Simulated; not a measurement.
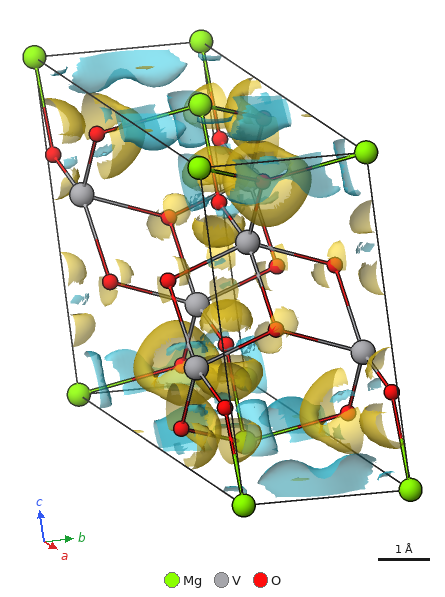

MgV$_{2}$O$_{6}$. Density of the crystal less the densities of its Mg sublattice and of the rest (V and O), each computed alone with the atoms in place (the rest with spin, the Mg sublattice without): yellow surfaces at +0.04 and cyan ones at −0.04 e/Å³, in the conventional cell seen slightly off an axis (the regions close to the nuclei are left out). Cores are masked to 0.9 Å (Mg), 0.9 Å (V) and 0.6 Å (O).

Space group C2/m; the calculation finds a residual pressure of about 3 GPa at this fixed cell; spin-polarised.

These are results of an electronic-structure code, DFT PBE, scalar-relativistic, plane waves, PAW, not measurements.

In a PAW calculation such maps are meaningful between the atoms, not at the nuclei.

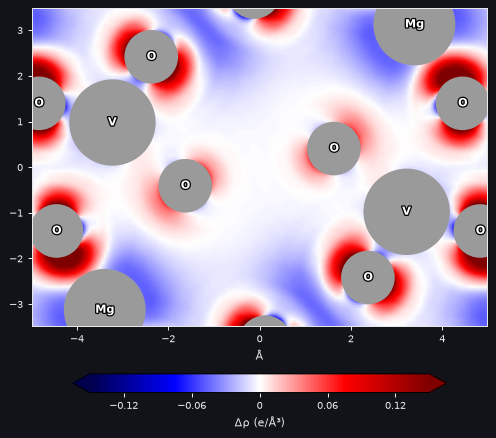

Also shown: a map on the (010) plane of the conventional cell, with grey discs over the atomic cores.

Question: Which way does charge flow, and where does it go?

Answer: Over the whole cell, outside the masked cores, the largest gain, 0.2 e/Å³, lies 0.7 Å from an oxygen nucleus and 1.4 Å from a magnesium one, and the largest loss lies at the edge of the masked core of Mg.
About 0.9 e is rearranged for each Mg atom.
By Bader's partition Mg carries +1.76 e, so it gives electrons to the rest.

Question: How much energy binds the Mg sublattice to the rest, with both frozen?

Answer: E(crystal) − E(Mg sublattice) − E(rest) is −10.5 eV for each Mg atom (negative: bound). The references are the frozen sublattices, not the elements, so this isn't a formation energy. A moment in a sublattice run without spin would make it less negative.

Run times: 2.2 min (whole crystal), 2.1 min (the rest) and 5.8 s (sublattice Mg), on 2 threads of Arm Neoverse N1, with other jobs on the host.
